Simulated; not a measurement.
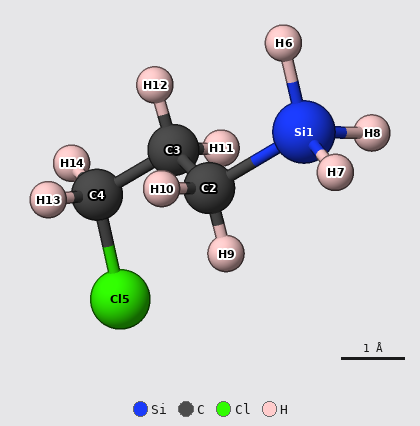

Figure 1. The structure as given in the input (ball-and-stick view, seen at a tilt; atoms are numbered from 1 in the order of the input). Bond lengths as drawn: C–C 1.51 to 1.52 Å, C–Cl 1.79 Å, C–H 1.09 to 1.10 Å, C–Si 1.88 Å and H–Si 1.49 Å.

# Molecular dynamics of C$_{3}$H$_{9}$ClSi (part 1 of 2)

C$_{3}$H$_{9}$ClSi, computed with RKS r2SCAN/def2-SVP.

The geometry comes from this level: PBE0-D4/def2-TZVP. Figures and captions count atoms from 1; the log counts them from 0 in places.

### Input file
```yaml
crystal:
  periodic: [false, false, false]
  atoms:
    - {symbol: Si, position_ang: [-1.773684, 0.781864, 1.003694]}
    - {symbol: C, position_ang: [-0.264460, 0.651039, -0.102973]}
    - {symbol: C, position_ang: [0.490998, -0.662629, 0.049126]}
    - {symbol: C, position_ang: [1.709147, -0.780798, -0.840277]}
    - {symbol: Cl, position_ang: [1.276527, -0.791179, -2.574807]}
    - {symbol: H, position_ang: [-1.378361, 0.666627, 2.435146]}
    - {symbol: H, position_ang: [-2.458531, 2.086952, 0.804726]}
    - {symbol: H, position_ang: [-2.733480, -0.314535, 0.699717]}
    - {symbol: H, position_ang: [-0.587221, 0.775659, -1.141690]}
    - {symbol: H, position_ang: [0.399238, 1.495918, 0.115764]}
    - {symbol: H, position_ang: [-0.172849, -1.510385, -0.147815]}
    - {symbol: H, position_ang: [0.840960, -0.777314, 1.082711]}
    - {symbol: H, position_ang: [2.390327, 0.059024, -0.698776]}
    - {symbol: H, position_ang: [2.248089, -1.709543, -0.655845]}
basis:
  gaussian: {orbitals: def2-SVP}
hamiltonian: {xc: {name: r2SCAN}}
md: {timestep: 1 fs, n_steps: 30, ensemble: nvt_langevin, temperature: 1500, initial_velocities: maxwell_boltzmann, friction: 0.01, seed: 178}
```

Machine: 4 threads of Intel Xeon @ 2.60GHz, 23 GiB of memory available, shared host.

Command:
```bash
dft run in.yaml --threads 4 --pin off --events-out ev --progress --plain --max-ram 10444MiB
```

### What the program printed
```
Functional definition: r2SCAN
  name "r2SCAN"
  cite "Furness, Kaplan, Ning, Perdew & Sun, J. Phys. Chem. Lett. 11, 8208 (2020) doi:10.1021/acs.jpclett.0c02405"
  cite "Furness, Kaplan, Ning, Perdew & Sun, J. Phys. Chem. Lett. 11, 9248 (2020) doi:10.1021/acs.jpclett.0c03077"
  parent r2scan
  parameter k0 = 0.174
  parameter k1 = 0.065
  parameter a1 = 4.9479
  exchange = r2scan_x(k0 = k0, k1 = k1, a1 = a1)
  correlation = r2scan_c
1387 factors; their error is unknown
mean field evaluation 1: about -23637.6881 eV, gradient 5.6e1 eV
mean field evaluation 2: about -23626.7844 eV, gradient 8.4e1 eV
mean field evaluation 4: about -23645.8918 eV, gradient 2.1e0 eV
mean field evaluation 8: about -23645.9052 eV, gradient 4.4e-2 eV
mean field evaluation 16: about -23645.8203 eV, gradient 1.6e-4 eV
mean field -23645.82029898 eV, -868.9678682750 hartree, gradient 2.8e-5 eV, S^2 0.000000; 0 other end points of the search recorded, 0 dependent functions left out
the calculation of the forces begins
reference -23645.82030978 eV, -868.9678686717 hartree; 29, 29 occupied and 94, 94 virtual orbitals, 1387 factors
md step     0: t =     0.00 fs  T =  1392.9 K  F+E_penalty+E_count = -23645.82029898 eV  E_kin = 2.520570 eV  (28 SCF iters)
these checks for a lower state are left out or cut short: starts, cluster_reference, orbital_swaps, neighbouring_geometries, increment
1387 factors; their error is unknown
mean field -23645.56906588 eV, -868.9586356288 hartree, gradient 1.8e-5 eV, S^2 0.000000; 0 other end points of the search recorded, 0 dependent functions left out
the calculation of the forces begins
reference -23645.56907664 eV, -868.9586360243 hartree; 29, 29 occupied and 94, 94 virtual orbitals, 1387 factors
md step     1: t =     1.00 fs  T =  1192.9 K  F+E_penalty+E_count = -23645.56906588 eV  E_kin = 2.158778 eV  (28 SCF iters)
[... from here on the SCF iterations and repeated set-up lines of each step are left out, up to the last step ...]
md step     2: t =     2.00 fs  T =   980.0 K  F+E_penalty+E_count = -23645.14170648 eV  E_kin = 1.773394 eV  (29 SCF iters)
md step     3: t =     3.00 fs  T =   889.8 K  F+E_penalty+E_count = -23644.98792692 eV  E_kin = 1.610128 eV  (30 SCF iters)
md step     4: t =     4.00 fs  T =   926.5 K  F+E_penalty+E_count = -23644.96484213 eV  E_kin = 1.676698 eV  (31 SCF iters)
md step     5: t =     5.00 fs  T =   847.9 K  F+E_penalty+E_count = -23644.73173868 eV  E_kin = 1.534372 eV  (31 SCF iters)
md step     6: t =     6.00 fs  T =   618.3 K  F+E_penalty+E_count = -23644.38394729 eV  E_kin = 1.118920 eV  (30 SCF iters)
md step     7: t =     7.00 fs  T =   491.2 K  F+E_penalty+E_count = -23644.15214679 eV  E_kin = 0.888868 eV  (30 SCF iters)
md step     8: t =     8.00 fs  T =   560.6 K  F+E_penalty+E_count = -23644.14493228 eV  E_kin = 1.014479 eV  (31 SCF iters)
md step     9: t =     9.00 fs  T =   681.5 K  F+E_penalty+E_count = -23644.31207169 eV  E_kin = 1.233316 eV  (32 SCF iters)
md step    10: t =    10.00 fs  T =   775.5 K  F+E_penalty+E_count = -23644.52899335 eV  E_kin = 1.403309 eV  (31 SCF iters)
md step    11: t =    11.00 fs  T =   883.0 K  F+E_penalty+E_count = -23644.64047372 eV  E_kin = 1.597903 eV  (29 SCF iters)
md step    12: t =    12.00 fs  T =   918.0 K  F+E_penalty+E_count = -23644.44757590 eV  E_kin = 1.661270 eV  (32 SCF iters)
md step    13: t =    13.00 fs  T =   736.4 K  F+E_penalty+E_count = -23644.09334453 eV  E_kin = 1.332595 eV  (32 SCF iters)
md step    14: t =    14.00 fs  T =   830.1 K  F+E_penalty+E_count = -23644.17341004 eV  E_kin = 1.502198 eV  (32 SCF iters)
md step    15: t =    15.00 fs  T =   953.5 K  F+E_penalty+E_count = -23644.53063834 eV  E_kin = 1.725525 eV  (32 SCF iters)
md step    16: t =    16.00 fs  T =  1091.8 K  F+E_penalty+E_count = -23644.57335732 eV  E_kin = 1.975734 eV  (32 SCF iters)
md step    17: t =    17.00 fs  T =   803.5 K  F+E_penalty+E_count = -23644.28076679 eV  E_kin = 1.454050 eV  (32 SCF iters)
md step    18: t =    18.00 fs  T =   693.6 K  F+E_penalty+E_count = -23643.95440176 eV  E_kin = 1.255083 eV  (31 SCF iters)
md step    19: t =    19.00 fs  T =   649.3 K  F+E_penalty+E_count = -23643.79438805 eV  E_kin = 1.175007 eV  (30 SCF iters)
md step    20: t =    20.00 fs  T =   722.7 K  F+E_penalty+E_count = -23643.88933545 eV  E_kin = 1.307902 eV  (32 SCF iters)
md step    21: t =    21.00 fs  T =   921.8 K  F+E_penalty+E_count = -23644.18993620 eV  E_kin = 1.668114 eV  (32 SCF iters)
md step    22: t =    22.00 fs  T =  1026.4 K  F+E_penalty+E_count = -23644.51855354 eV  E_kin = 1.857488 eV  (32 SCF iters)
md step    23: t =    23.00 fs  T =  1108.8 K  F+E_penalty+E_count = -23644.64860103 eV  E_kin = 2.006509 eV  (32 SCF iters)
md step    24: t =    24.00 fs  T =  1040.4 K  F+E_penalty+E_count = -23644.51370948 eV  E_kin = 1.882763 eV  (30 SCF iters)
md step    25: t =    25.00 fs  T =  1143.9 K  F+E_penalty+E_count = -23644.49101712 eV  E_kin = 2.069975 eV  (31 SCF iters)
md step    26: t =    26.00 fs  T =  1266.0 K  F+E_penalty+E_count = -23644.64097533 eV  E_kin = 2.291067 eV  (29 SCF iters)
md step    27: t =    27.00 fs  T =  1304.7 K  F+E_penalty+E_count = -23644.58984837 eV  E_kin = 2.360957 eV  (30 SCF iters)
md step    28: t =    28.00 fs  T =  1271.4 K  F+E_penalty+E_count = -23644.31394432 eV  E_kin = 2.300769 eV  (30 SCF iters)
md step    29: t =    29.00 fs  T =  1166.1 K  F+E_penalty+E_count = -23644.02074817 eV  E_kin = 2.110215 eV  (30 SCF iters)
these checks for a lower state are left out or cut short: starts, cluster_reference, orbital_swaps, neighbouring_geometries, increment
1387 factors; their error is unknown
mean field -23643.86334755 eV, -868.8959516362 hartree, gradient 1.6e-5 eV, S^2 0.000000; 0 other end points of the search recorded, 0 dependent functions left out
the calculation of the forces begins
reference -23643.86335839 eV, -868.8959520347 hartree; 29, 29 occupied and 94, 94 virtual orbitals, 1387 factors
1387 factors; their error is unknown
mean field evaluation 256: about -23643.9266 eV, gradient 2.5e0 eV
mean field -23643.86334755 eV, -868.8959516362 hartree, gradient 1.9e-5 eV, S^2 0.000000; 1 other end points of the search recorded, 0 dependent functions left out
the calculation of the forces begins
reference -23643.86335839 eV, -868.8959520347 hartree; 29, 29 occupied and 94, 94 virtual orbitals, 1387 factors
md step    30: t =    30.00 fs  T =   986.4 K  F+E_penalty+E_count = -23643.86334755 eV  E_kin = 1.785004 eV  (29 SCF iters)
```

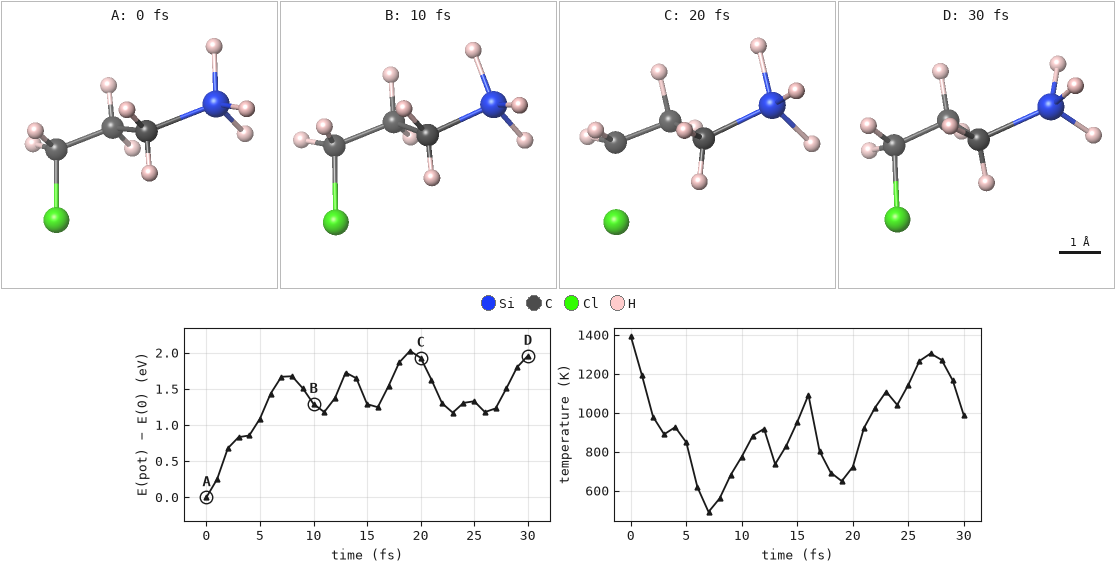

Figure 2. Frames of the molecular dynamics (ball-and-stick, seen at a tilt) above the curves, on which the letters mark them. The trajectory kept here has 31 frames over 30 fs. The temperature starts at 1393 K, ranges from 491 to 1393 K and averages 1009 K over the second half. The potential energy ends 1.957 eV above its first value. After an unweighted best fit of the last frame on the first, the root-mean-square displacement is 0.44 Å, and H6 has moved furthest (0.79 Å).

```
Total energy: -23643.86335839 eV, -868.8959520347 hartree
Atom 0 at    -1.560109     0.840372     1.014340 Å, force     0.869541     0.976498     0.761057 eV/Å
Atom 1 at    -0.090310     0.440448    -0.249024 Å, force    -1.479096     3.781218     1.301390 eV/Å
Atom 2 at     0.701583    -0.650544     0.244720 Å, force     2.828385    -3.134468     2.874903 eV/Å
Atom 3 at     1.806009    -0.805625    -0.745143 Å, force     2.798734     0.505325    -1.536136 eV/Å
Atom 4 at     1.202559    -0.753235    -2.543956 Å, force     0.352355    -0.002498     0.642622 eV/Å
Atom 5 at    -1.476611     0.073627     2.301294 Å, force     0.889460     0.256036     0.241651 eV/Å
Atom 6 at    -1.902153     2.308474     1.369049 Å, force     0.483392    -0.710814    -0.355490 eV/Å
Atom 7 at    -2.827362     0.223510     0.797725 Å, force    -1.318138    -0.470749    -1.282085 eV/Å
Atom 8 at    -0.616712     0.041390    -1.150833 Å, force     0.614175     1.089142     0.012327 eV/Å
Atom 9 at     0.753350     1.365455    -0.362416 Å, force    -2.854263    -1.967186    -0.300084 eV/Å
Atom 10 at     0.232521    -1.670495     0.330720 Å, force    -0.391810     0.804010    -0.109337 eV/Å
Atom 11 at     1.243062    -0.560265     1.366995 Å, force    -1.305308     0.214773    -2.711850 eV/Å
Atom 12 at     2.621640     0.056157    -0.666412 Å, force    -1.594099    -1.637324    -0.246712 eV/Å
Atom 13 at     2.299783    -1.791394    -0.826462 Å, force     0.106671     0.296035     0.707745 eV/Å
Dipole moment:     0.278639    -0.064402     0.236156 e Å
```

### Trajectory as extended XYZ (Å, eV, eV/Å), 15 of the 31 frames kept, from step=0 to step=30
```
14
Properties=species:S:1:pos:R:3:forces:R:3 step=0 time_fs=0.0 energy=-23645.82030 temperature=1392.9
Si   -1.7737    0.7819    1.0037   -0.0796   0.0376   0.0376
C    -0.2645    0.6510   -0.1030   -0.0832  -0.1208   0.1523
C     0.4910   -0.6626    0.0491    0.0811   0.1599  -0.0956
C     1.7091   -0.7808   -0.8403   -0.1453  -0.0212   0.0811
Cl    1.2765   -0.7912   -2.5748   -0.1089   0.0086  -0.4036
H    -1.3784    0.6666    2.4351    0.0325  -0.0104   0.1292
H    -2.4585    2.0870    0.8047   -0.0635   0.1149  -0.0149
H    -2.7335   -0.3145    0.6997   -0.0869  -0.0959  -0.0252
H    -0.5872    0.7757   -1.1417   -0.0752   0.0286  -0.3171
H     0.3992    1.4959    0.1158    0.1906   0.2496   0.0478
H    -0.1728   -1.5104   -0.1478   -0.1884  -0.2711  -0.0575
H     0.8410   -0.7773    1.0827    0.0994  -0.0485   0.2954
H     2.3903    0.0590   -0.6988    0.2359   0.2506   0.0822
H     2.2481   -1.7095   -0.6558    0.1914  -0.2819   0.0884
14
Properties=species:S:1:pos:R:3:forces:R:3 step=2 time_fs=2.0 energy=-23645.14171 temperature=980.0
Si   -1.7614    0.7927    0.9990   -1.1721  -0.7207   0.1559
C    -0.2812    0.6480   -0.1181   -1.0826  -2.6690   0.4458
C     0.4947   -0.6565    0.0928   -1.4892  -0.1708  -5.2921
C     1.7120   -0.8099   -0.8135   -0.2711   1.1233  -0.1718
Cl    1.2713   -0.7878   -2.5901    0.0794  -0.0045   0.4983
H    -1.2438    0.6324    2.4221   -0.4105   0.0531  -0.3144
H    -2.4223    2.1456    0.8016    0.1566  -0.3823   0.1694
H    -2.8260   -0.3427    0.6284    0.9572   1.0330   0.4873
H    -0.6516    0.7036   -1.1241    0.1076   0.4227  -1.0444
H     0.3641    1.3979    0.1743    1.6451   2.5405   0.1706
H    -0.1325   -1.5178   -0.0868   -0.7087  -0.6217  -0.1198
H     0.7844   -0.7390    1.0326    1.8170  -0.3329   5.1320
H     2.3089    0.0866   -0.6147    0.5025   0.1067  -0.3961
H     2.3469   -1.6860   -0.6830   -0.1310  -0.3775   0.2794
14
Properties=species:S:1:pos:R:3:forces:R:3 step=4 time_fs=4.0 energy=-23644.96484 temperature=926.5
Si   -1.7493    0.7990    0.9952   -1.4147  -0.9429   0.5262
C    -0.2991    0.6414   -0.1336    0.3623  -1.3496   0.3906
C     0.4909   -0.6533    0.1227   -0.7030  -1.5190  -2.1369
C     1.7165   -0.8349   -0.7916    0.0333   1.9253  -0.1733
Cl    1.2679   -0.7839   -2.6055    0.1690  -0.0559   1.0768
H    -1.1100    0.6106    2.4151   -0.8872   0.1251  -0.7722
H    -2.3855    2.1765    0.8014    0.2079  -0.5538   0.2743
H    -2.8790   -0.3407    0.5686    1.3536   1.3600   0.7953
H    -0.7147    0.6623   -1.1569    0.7824   0.5726  -0.1024
H     0.3990    1.3948    0.2414    0.0106   1.0003  -0.9036
H    -0.1128   -1.5540   -0.0180   -0.6388  -0.2201  -0.0167
H     0.7803   -0.7022    1.1437    0.8080   0.0459   1.4090
H     2.2407    0.1172   -0.5578    0.5769  -0.3378  -0.7697
H     2.4372   -1.6700   -0.7104   -0.6604  -0.0501   0.4025
```

The run behind this (14 atoms in its input) took 62 s (wall time) on 4 threads of Intel Xeon at 2.6 GHz. The machine was shared, and the program was a development build.
